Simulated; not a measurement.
## Geometry relaxation of Hg$_{2}$C$_{2}$N$_{2}$O (part 1 of 3)

Hg$_{2}$C$_{2}$N$_{2}$O (Pnma, 28 atoms in the cell), computed with DFT, PBE, plane-wave PAW, default files, scalar-relativistic, no spin polarisation.

The structure derives from an entry of the Crystallography Open Database. It belongs to a series of runs on one base structure; here: ions relaxed at fixed cell. Figures and captions count atoms from 1; the log counts them from 0 in places.

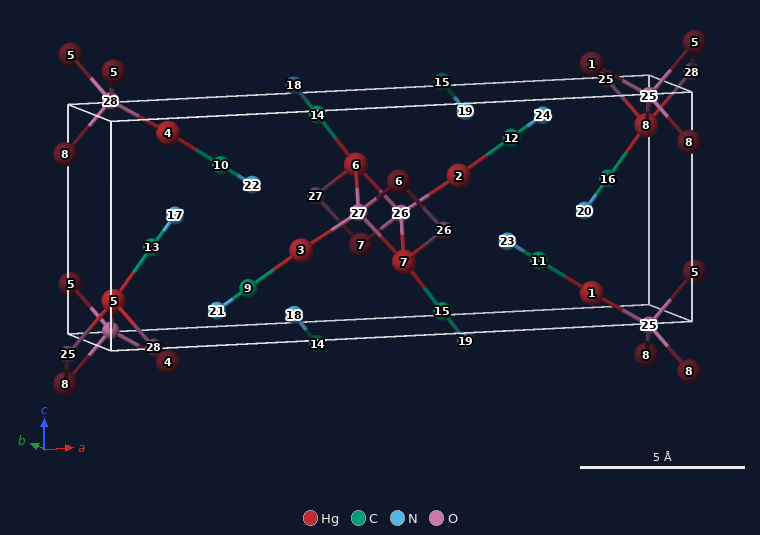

**Figure 1.** The input geometry (ball-and-stick view of the cell of the calculation, seen slightly off an axis; neighbours outside the cell are drawn fainter; atoms are numbered from 1 in the order of the input). Near neighbours in the crystal (not all of them lie inside the picture): Hg has 1 C at 2.03 Å and 1 O at 2.15 Å; Hg has 1 C at 2.02 Å and 3 O at 2.15 to 2.36 Å; C has 1 Hg at 2.02 to 2.03 Å and 1 N at 1.20 to 1.21 Å; N has 1 C at 1.20 to 1.21 Å; O has 4 Hg at 2.15 to 2.36 Å.

## Input
```yaml
crystal:
  lattice:
    - [18.83, 0.0, 0.0]
    - [0.0, 3.88, 0.0]
    - [0.0, 0.0, 7.07]
  atoms:
    - { symbol: Hg, position: [0.846, 0.25, 0.125] }
    - { symbol: Hg, position: [0.654, 0.75, 0.625] }
    - { symbol: Hg, position: [0.346, 0.25, 0.375] }
    - { symbol: Hg, position: [0.154, 0.75, 0.875] }
    - { symbol: Hg, position: [0.023, 0.25, 0.196] }
    - { symbol: Hg, position: [0.477, 0.75, 0.696] }
    - { symbol: Hg, position: [0.523, 0.25, 0.304] }
    - { symbol: Hg, position: [0.977, 0.75, 0.804] }
    - { symbol: C, position: [0.255, 0.25, 0.222] }
    - { symbol: C, position: [0.245, 0.75, 0.722] }
    - { symbol: C, position: [0.755, 0.25, 0.278] }
    - { symbol: C, position: [0.745, 0.75, 0.778] }
    - { symbol: C, position: [0.089, 0.25, 0.421] }
    - { symbol: C, position: [0.411, 0.75, 0.921] }
    - { symbol: C, position: [0.589, 0.25, 0.079] }
    - { symbol: C, position: [0.911, 0.75, 0.579] }
    - { symbol: "N", position: [0.129, 0.25, 0.555] }
    - { symbol: "N", position: [0.371, 0.75, 0.055] }
    - { symbol: "N", position: [0.629, 0.25, 0.945] }
    - { symbol: "N", position: [0.871, 0.75, 0.445] }
    - { symbol: "N", position: [0.201, 0.25, 0.131] }
    - { symbol: "N", position: [0.299, 0.75, 0.631] }
    - { symbol: "N", position: [0.701, 0.25, 0.369] }
    - { symbol: "N", position: [0.799, 0.75, 0.869] }
    - { symbol: O, position: [0.945, 0.25, 0.973] }
    - { symbol: O, position: [0.555, 0.75, 0.473] }
    - { symbol: O, position: [0.445, 0.25, 0.527] }
    - { symbol: O, position: [0.055, 0.75, 0.027] }
kpoints:
  mp_grid: { grid: [2, 8, 5] }
scf:
  occupations: { method: fermi_dirac, width: 0.05 }
hamiltonian:
  xc: pbe
  pseudopotentials: { kind: paw }
output:
  forces: true
  stress: true
  populations: true
  efg:
    quadrupole_moments_barn: { Hg: 0.387, "N": 0.02044, O: -0.02558 }
    contact_densities: true
relax:
  f_tol: 0.02
  max_steps: 60
```

Command:
```bash
dft run input.yaml --threads 2 --pin off --max-ram 5120MiB --backend cpu --events-out ev --progress --plain --runs-dir out
```

## Output
```
Warning: output.stress: scf.convergence.dr2_threshold = 1e-7 eV (the SCF's general default) is looser than the 2.8e-9 eV advised for a printed stress (1e-10 eV for each atom of the cell: 28). What an SCF threshold leaves in a stress goes as its square root, and in the free energy as the threshold itself, and one threshold admits the most on a small cell: of the crystals measured, under no hybrid functional and no lock of the moments, on runs that ended without the residual-converged pass, on stresses that held no estimate of that error, the worst erred by over 100 MPa in a component at 1e-7 eV an atom and by under 5 at 1e-10. Every solve of this run answers to scf.convergence.dr2_threshold, and the tensor of one is reported: a single SCF on the reported geometry and on this run's grids (its basis.xc_grid and basis.ecutrho_ratio typed), with scf.convergence.dr2_threshold at 2.8e-9 eV or tighter, prints it and tightens no other solve. Else set scf.convergence.dr2_threshold to 2.8e-9 eV or tighter. The threshold is an SCF's pass mark: one that does not reach it within its budget of iterations ends unconverged, or closes short of it on a stop that the run arms, and scf.convergence.dr2_threshold's page says what that costs each kind of run
Hg: output.efg is read without spin–orbit coupling, which moves field gradients at and beside such atoms by some per cent and up to a factor of two; PAW files take it under magnetization.noncollinear and magnetization.spin_orbit
Engine: dft, aarch64-unknown-linux-gnu
Pseudopotentials: kind: paw
Pseudopotential: Hg, paw, valence charge 20, recommended cutoff 420 eV (normal), Hg.paw
Pseudopotential: C, paw, valence charge 4, recommended cutoff 420 eV (normal), C.paw
Pseudopotential: N, paw, valence charge 5, recommended cutoff 420 eV (normal), N.paw
Pseudopotential: O, paw, valence charge 6, recommended cutoff 420 eV (normal), O.paw
Functional definition: PBE
  parameter kappa = 0.804
  parameter beta = 0.06672455060314922
  exchange = pbe_x(kappa = kappa, mu = beta*pi^2/3)
  correlation = pbe_c(beta = beta)
Crystal: 28 atoms, lattice volume = 516.537 Å³
Basis set: ecut = 420 eV, 10141 PW (Γ), exchange–correlation on 256×54×96 points (8 copies of the dense FFT grid, shifted against one another)
Bands: 156, of which v1, the nominal top of the filled ones, is band 128 counted from 1 (127 counted from 0)
Symmetry: 8 space group operations
Space group: Pnma (ITA 62), of the structure as read, at distance tolerance 8.0e-5 Å
k-points: 30 of 80
Non-local potential: Hg, projectors of the file, l = 0: 3, l = 1: 2, l = 2: 2, l = 3: 1
Non-local potential: C, projectors of the file, l = 0: 2, l = 1: 2, l = 2: 1
Non-local potential: N, projectors of the file, l = 0: 2, l = 1: 2, l = 2: 1
Non-local potential: O, projectors of the file, l = 0: 2, l = 1: 2, l = 2: 1
PAW form: soft (Blöchl's): semilocal exchange-correlation on the pseudo side does not see the compensation charge
PAW one-centre angular grid: Hg, 590 points (default); XC on 64 Gauss nodes
PAW one-centre angular grid: C, 110 points (default); XC on 64 Gauss nodes
PAW one-centre angular grid: N, 110 points (default); XC on 64 Gauss nodes
PAW one-centre angular grid: O, 110 points (default); XC on 64 Gauss nodes
Initial density: superposition of atomic densities (neutral atoms: chi_scale 0, normalization atom), corrected by the library's trained network
Initial wavefunctions: pseudopotential atomic-orbital guess
Functional: x = pbe(κ = 0.804, μ = 0.2195149727645171), c = pbe(β = 0.06672455060314922)
SCF iter   1: F=—  HF=-117836.105781 eV  |F-HF|=—  |Δ(HF+E_count)|=         —  Δρ=5.48e-3  dr2=1.47e-1  ethr=1.77e-3  ⟨swp⟩=6.0  Hψ=18051  notcnv=0  defer=62
preconditioner: auto → Resta (q_TF=auto, 2.427 Å⁻¹)  ε∞=5.4  [insulator: Δε(μ)=2.730 eV  Ē_g=10.794 eV  σ=0.050 eV  W_gap=1.00  n_scr=120 (ndim 8)  ℏωp=22.6 eV  f_vac=0.179  D(μ)=0.00/eV (n_scr^D=0)  ε∞_Penn≈5.4]
SCF iter   2: F=—  HF=-117836.096779 eV  |F-HF|=—  |Δ(HF+E_count)|=   9.00e-3  Δρ=2.33e-3  dr2=3.93e-2  ethr=5.76e-5  ⟨swp⟩=2.0  Hψ=8174  notcnv=0  defer=629
SCF iter   3: F=—  HF=-117836.096528 eV  |F-HF|=—  |Δ(HF+E_count)|=   2.51e-4  Δρ=1.30e-3  dr2=1.24e-2  ethr=1.54e-5  ⟨swp⟩=2.0  Hψ=5077  notcnv=0  defer=629
SCF iter   4: F=—  HF=-117836.096229 eV  |F-HF|=—  |Δ(HF+E_count)|=   2.99e-4  Δρ=4.15e-4  dr2=1.86e-3  ethr=4.85e-6  ⟨swp⟩=2.0  Hψ=6789  notcnv=0  defer=629
SCF iter   5: F=—  HF=-117836.095482 eV  |F-HF|=—  |Δ(HF+E_count)|=   7.47e-4  Δρ=3.16e-4  dr2=6.36e-4  ethr=7.25e-7  ⟨swp⟩=2.0  Hψ=7388  notcnv=0  defer=650
SCF iter   6: F=—  HF=-117836.095489 eV  |F-HF|=—  |Δ(HF+E_count)|=   6.87e-6  Δρ=1.95e-4  dr2=2.36e-4  ethr=2.48e-7  ⟨swp⟩=2.0  Hψ=7021  notcnv=0  defer=651
SCF iter   7: F=—  HF=-117836.095483 eV  |F-HF|=—  |Δ(HF+E_count)|=   5.73e-6  Δρ=5.00e-5  dr2=2.05e-5  ethr=9.23e-8  ⟨swp⟩=2.0  Hψ=5190  notcnv=0  defer=651
SCF iter   8: F=-117836.095490 eV  HF=-117836.095496 eV  |F-HF|=6.46e-6  |Δ(HF+E_count)|=   1.30e-5  Δρ=3.82e-5  dr2=9.78e-6  ethr=3.91e-9  ⟨swp⟩=4.2  Hψ=14030  notcnv=0
SCF 1 converged in 8 iterations: F = -117836.095490 eV  dr2 = 9.78e-6
  greatest PAW one-centre occupation: 1.000 electrons in one spin orbital (limit 2), on the Hg atom at site 7 (counted from 0), in its partial waves of l = 0
relax step   1: F+E_penalty+E_count = -117836.09548985 eV  Δ(F+E_penalty+E_count) = +0.000e0 eV  max|allowed force component| = 3.785e0 eV/Å  Δτ_max = 0.0000 Å  (8 SCF iters, dr2 threshold 1.00e-5 eV, accepted)
Initial density: handed on by an earlier stage of this run
Initial wavefunctions: those handed on with the density
iter 1 solved again at ethr=5.96e-4 eV; its pass at ethr=3.10e-3 eV (dr2=1.52e0 eV) is discarded
SCF iter   1: F=—  HF=-117838.497589 eV  |F-HF|=—  |Δ(HF+E_count)|=         —  Δρ=2.60e-2  dr2=1.53e0  ethr=5.96e-4  ⟨swp⟩=1.3  Hψ=18366  notcnv=0  defer=612
preconditioner: auto → Resta (q_TF=auto, 2.427 Å⁻¹)  ε∞=5.1  [insulator: Δε(μ)=3.103 eV  Ē_g=11.126 eV  σ=0.050 eV  W_gap=1.00  n_scr=120 (ndim 8)  ℏωp=22.6 eV  f_vac=0.178  D(μ)=0.00/eV (n_scr^D=0)  ε∞_Penn≈5.1]
SCF iter   2: F=—  HF=-117838.140518 eV  |F-HF|=—  |Δ(HF+E_count)|=   3.57e-1  Δρ=1.23e-2  dr2=3.12e-1  ethr=5.96e-4  ⟨swp⟩=2.0  Hψ=6838  notcnv=0  defer=612
SCF iter   3: F=—  HF=-117838.096444 eV  |F-HF|=—  |Δ(HF+E_count)|=   4.41e-2  Δρ=5.13e-3  dr2=1.14e-1  ethr=1.22e-4  ⟨swp⟩=2.1  Hψ=7358  notcnv=0  defer=661
SCF iter   4: F=—  HF=-117838.077569 eV  |F-HF|=—  |Δ(HF+E_count)|=   1.89e-2  Δρ=1.21e-3  dr2=5.95e-3  ethr=4.46e-5  ⟨swp⟩=2.1  Hψ=7863  notcnv=0  defer=660
SCF iter   5: F=—  HF=-117838.077021 eV  |F-HF|=—  |Δ(HF+E_count)|=   5.48e-4  Δρ=6.36e-4  dr2=2.56e-3  ethr=2.33e-6  ⟨swp⟩=2.0  Hψ=6687  notcnv=0  defer=660
SCF iter   6: F=—  HF=-117838.076666 eV  |F-HF|=—  |Δ(HF+E_count)|=   3.54e-4  Δρ=2.05e-4  dr2=3.76e-4  ethr=9.98e-7  ⟨swp⟩=2.0  Hψ=6784  notcnv=0  defer=660
SCF iter   7: F=-117838.076682 eV  HF=-117838.076682 eV  |F-HF|=2.93e-7  |Δ(HF+E_count)|=   1.55e-5  Δρ=6.84e-5  dr2=4.47e-5  ethr=3.91e-8  ⟨swp⟩=3.0  Hψ=14866  notcnv=0
SCF 2 converged in 7 iterations: F = -117838.076682 eV  dr2 = 4.47e-5
[... from here on the iterations of each SCF are left out, up to the last one ...]
relax step   2: F+E_penalty+E_count = -117838.07668203 eV  Δ(F+E_penalty+E_count) = -1.981e0 eV  max|allowed force component| = 5.313e-1 eV/Å  Δτ_max = 0.1964 Å  (7 SCF iters, dr2 threshold 1.00e-4 eV, accepted)
preconditioner: auto → Resta (q_TF=auto, 2.427 Å⁻¹)  ε∞=5.1  [insulator: Δε(μ)=3.189 eV  Ē_g=11.180 eV  σ=0.050 eV  W_gap=1.00  n_scr=120 (ndim 8)  ℏωp=22.6 eV  f_vac=0.180  D(μ)=0.00/eV (n_scr^D=0)  ε∞_Penn≈5.1]
SCF 3 converged in 8 iterations: F = -117838.313957 eV  dr2 = 1.40e-6
relax step   3: F+E_penalty+E_count = -117838.31395683 eV  Δ(F+E_penalty+E_count) = -2.373e-1 eV  max|allowed force component| = 2.092e-1 eV/Å  Δτ_max = 0.1933 Å  (8 SCF iters, dr2 threshold 1.76e-5 eV, accepted)
preconditioner: auto → Resta (q_TF=auto, 2.427 Å⁻¹)  ε∞=5.1  [insulator: Δε(μ)=3.253 eV  Ē_g=11.198 eV  σ=0.050 eV  W_gap=1.00  n_scr=120 (ndim 8)  ℏωp=22.6 eV  f_vac=0.182  D(μ)=0.00/eV (n_scr^D=0)  ε∞_Penn≈5.1]
SCF 4 converged in 8 iterations: F = -117838.371883 eV  dr2 = 2.42e-6
relax step   4: F+E_penalty+E_count = -117838.37188299 eV  Δ(F+E_penalty+E_count) = -5.793e-2 eV  max|allowed force component| = 2.243e-1 eV/Å  Δτ_max = 0.1318 Å  (8 SCF iters, dr2 threshold 2.74e-6 eV, accepted)
preconditioner: auto → Resta (q_TF=auto, 2.427 Å⁻¹)  ε∞=5.1  [insulator: Δε(μ)=3.285 eV  Ē_g=11.216 eV  σ=0.050 eV  W_gap=1.00  n_scr=120 (ndim 8)  ℏωp=22.6 eV  f_vac=0.182  D(μ)=0.00/eV (n_scr^D=0)  ε∞_Penn≈5.1]
SCF 5 converged in 6 iterations: F = -117838.389544 eV  dr2 = 1.89e-6
relax step   5: F+E_penalty+E_count = -117838.38954410 eV  Δ(F+E_penalty+E_count) = -1.766e-2 eV  max|allowed force component| = 9.512e-2 eV/Å  Δτ_max = 0.0409 Å  (6 SCF iters, dr2 threshold 7.80e-6 eV, accepted)
preconditioner: auto → Resta (q_TF=auto, 2.427 Å⁻¹)  ε∞=5.1  [insulator: Δε(μ)=3.314 eV  Ē_g=11.223 eV  σ=0.050 eV  W_gap=1.00  n_scr=120 (ndim 8)  ℏωp=22.6 eV  f_vac=0.182  D(μ)=0.00/eV (n_scr^D=0)  ε∞_Penn≈5.1]
SCF 6 converged in 6 iterations: F = -117838.394881 eV  dr2 = 1.16e-6
relax step   6: F+E_penalty+E_count = -117838.39488076 eV  Δ(F+E_penalty+E_count) = -5.337e-3 eV  max|allowed force component| = 4.478e-2 eV/Å  Δτ_max = 0.0235 Å  (6 SCF iters, dr2 threshold 1.63e-6 eV, accepted)
SCF iter   1: F=—  HF=-117838.397010 eV  |F-HF|=—  |Δ(HF+E_count)|=         —  Δρ=1.27e-3  dr2=3.68e-3  ethr=1.01e-5  ⟨swp⟩=2.2  Hψ=8870  notcnv=0  defer=654
preconditioner: auto → Resta (q_TF=auto, 2.427 Å⁻¹)  ε∞=5.1  [insulator: Δε(μ)=3.283 eV  Ē_g=11.222 eV  σ=0.050 eV  W_gap=1.00  n_scr=120 (ndim 8)  ℏωp=22.6 eV  f_vac=0.182  D(μ)=0.00/eV (n_scr^D=0)  ε∞_Penn≈5.1]
SCF iter   2: F=—  HF=-117838.396205 eV  |F-HF|=—  |Δ(HF+E_count)|=   8.06e-4  Δρ=6.02e-4  dr2=7.64e-4  ethr=1.44e-6  ⟨swp⟩=2.0  Hψ=8040  notcnv=0  defer=654
SCF iter   3: F=—  HF=-117838.396076 eV  |F-HF|=—  |Δ(HF+E_count)|=   1.29e-4  Δρ=2.81e-4  dr2=1.58e-4  ethr=2.98e-7  ⟨swp⟩=2.0  Hψ=5997  notcnv=0  defer=654
SCF iter   4: F=—  HF=-117838.396057 eV  |F-HF|=—  |Δ(HF+E_count)|=   1.92e-5  Δρ=4.33e-5  dr2=6.08e-6  ethr=6.17e-8  ⟨swp⟩=2.0  Hψ=6808  notcnv=0  defer=654
SCF iter   5: F=—  HF=-117838.395503 eV  |F-HF|=—  |Δ(HF+E_count)|=   5.53e-4  Δρ=2.71e-5  dr2=4.03e-6  ethr=2.37e-9  ⟨swp⟩=2.0  Hψ=6906  notcnv=0  defer=654
SCF iter   6: F=—  HF=-117838.395503 eV  |F-HF|=—  |Δ(HF+E_count)|=   5.65e-7  Δρ=5.73e-6  dr2=2.34e-7  ethr=1.58e-9  ⟨swp⟩=2.0  Hψ=6879  notcnv=0  defer=654
SCF iter   7: F=-117838.395503 eV  HF=-117838.395503 eV  |F-HF|=3.33e-9  |Δ(HF+E_count)|=   6.90e-8  Δρ=2.29e-6  dr2=3.85e-8  ethr=3.91e-11  ⟨swp⟩=4.0  Hψ=14611  notcnv=0
SCF 7 converged in 7 iterations: F = -117838.395503 eV  dr2 = 3.85e-8
relax step   7: F+E_penalty+E_count = -117838.39550281 eV  Δ(F+E_penalty+E_count) = -6.221e-4 eV  max|allowed force component| = 1.459e-2 eV/Å  Δτ_max = 0.0094 Å  (7 SCF iters, accepted)
```

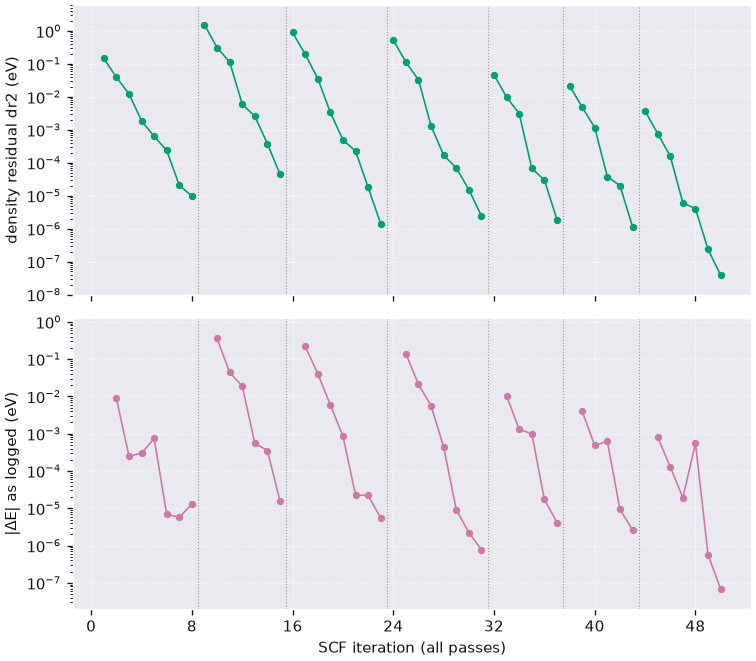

**Figure 2.** Convergence of the self-consistent field: density residual dr2 and size of the energy change against the SCF iteration. The dotted lines part the SCF passes of the relaxation: geometry steps, rejected trials and re-solves on a re-selected basis. The 7 passes take 6 to 8 iterations each, 50 in all.

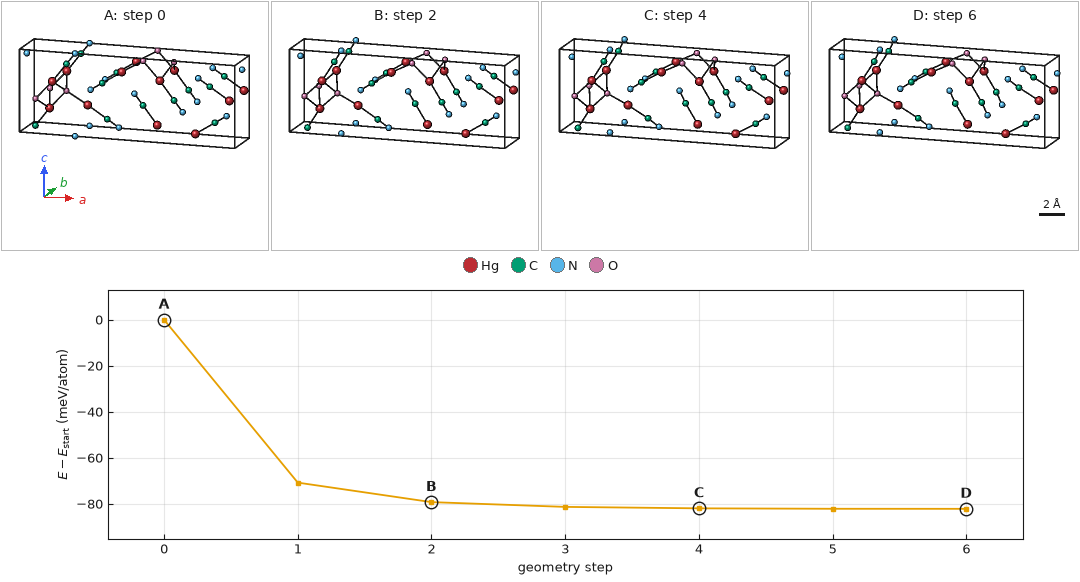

**Figure 3.** Frames of the relaxation (ball-and-stick view of the cell of the calculation (origin shifted), seen slightly off an axis) above the curves, on which the letters mark them (the first geometry is step 0 here and step 1 in the log).

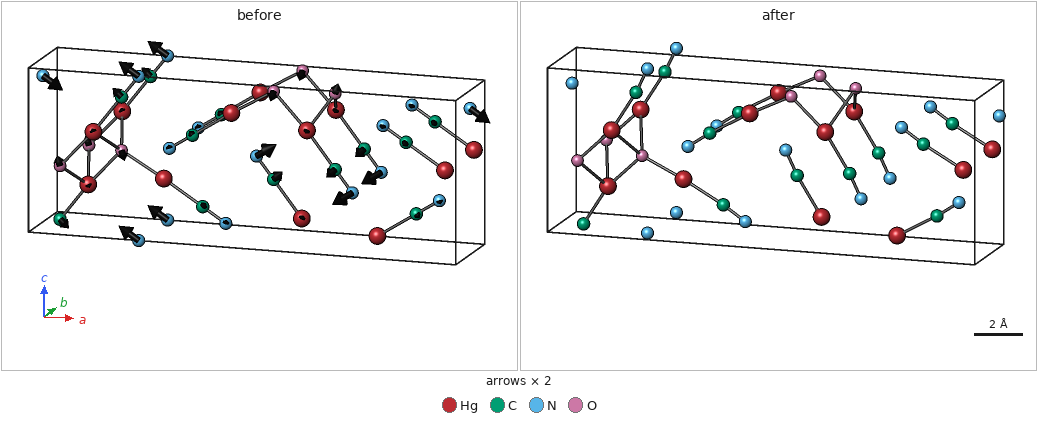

**Figure 4.** Before (left) and after (right) the relaxation, at one scale (ball-and-stick view of the cell of the calculation (origin shifted), seen slightly off an axis). The black arrows give the displacements, magnified 2 times. The energy falls by 82.1 meV per atom in 6 geometry steps. Largest force component: 3.8 eV/Å at the start, 0.015 eV/Å at the end. The largest moves, 0.53 Å, are those of N17, N18, N19 and N20. By element the largest moves are N 0.53 Å, C 0.27 Å, O 0.23 Å, Hg 0.08 Å. The cell doesn't change. Among the contacts that change: Hg5–O28 2.357 → 2.546 Å, Hg1–O25 2.152 → 2.022 Å, Hg5–O25 2.155 → 2.072 Å, C13–N17 1.210 → 1.165 Å. Among the angles that change: O25–Hg8–O25 110.8° → 99.3°, Hg8–O25–Hg8 110.8° → 99.3°, C16–Hg8–O28 175.0° → 165.6°. The space group stays Pnma (No. 62). (Atoms are counted from 1 in the order of the input.)

```
NSCF: frozen V_eff on 30 k-points
the band table was solved once a step of the walk had ended and its energy, with any forces and stress, was formed, with the checks that follow a solve (20356 applications of the Hamiltonian). They found nothing against the state; the energy, forces and stress were not computed again (output.eigenvalues in the input reference)
SCF converged after 7 iterations
Free energy (F): -117838.395503 eV
Harris-Foulkes:  -117838.395503 eV  (|F-HF|=3.33e-9)
Internal energy: -117838.395503 eV  (E = F + TS)
E sigma→0 (E₀):  -117838.395503 eV
Fermi energy:    5.884796 eV
--- Per-component energies (eV) ---
  E_band       = -4770.557014
  E_kinetic    = 7223.374095
  E_local      = -37504.304099  (includes V_loc(G=0)·N_el)
  E_nonlocal   = 1379.976125
  E_hartree    = 15756.332085
  E_xc         = -2891.186039
  E_vxc        = -3516.155787  (∫ρ·V_xc dr)
  E_paw        = -81992.426373  (= ΣΔE_a)
  E_vpaw       = -3866.122025  (= ΣTr[D̂ρ^β])
  E_aug_tail   = 0.018164  (compensation charges beyond the density's cutoff)
  E_ewald      = -19810.179461
  E_smearing   = -0.000000  (= −TS)
  E_closure    = -0.000000  (closes the sum)
  Σ components = -117838.395503   (vs F -117838.395503, Δ=0.00e0)
```

Time and hardware: the run behind this (28 atoms in its input) took 9.5 min of wall time on 2 threads of Arm Neoverse V2, with a peak memory of 2.5 GiB. The host was shared with other jobs. The program was a development build.
